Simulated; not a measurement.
# RbCo₂Se₂: which moments are parallel?

RbCo₂Se₂, tetragonal, space group I4/mmm (No. 139). Collinear spins, PBEsol+U. Arrows show the moments; their direction in space is only a way to draw them. Other atoms are drawn small. Thin lines mark a cell that repeats in the calculation.

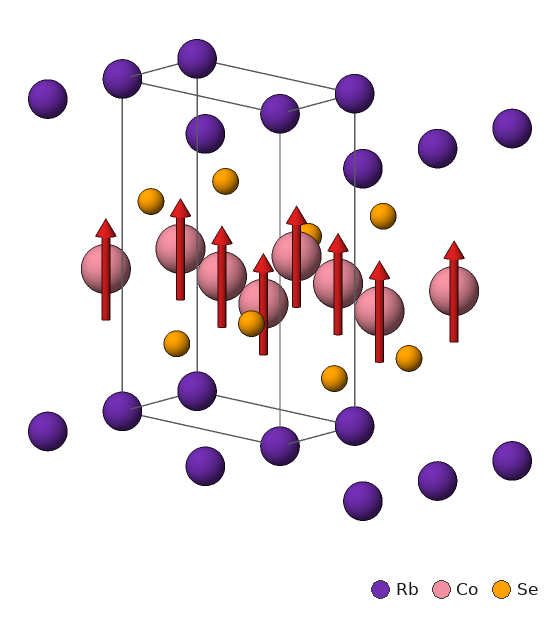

The Co atoms carry 1.98 to 2.05 μB each, as the program attributes them to the atoms. All Co moments point the same way: the order is ferromagnetic. One run doesn't tell whether another order has a lower energy.

The run (SCF, PBEsol+U, spin-polarised, RbCo2Se2, 5 atoms, k-mesh 10×10×10, cutoff 420 eV) took 2.6 min on 4 threads of Intel Xeon 6975P-C (Granite Rapids), shared host.
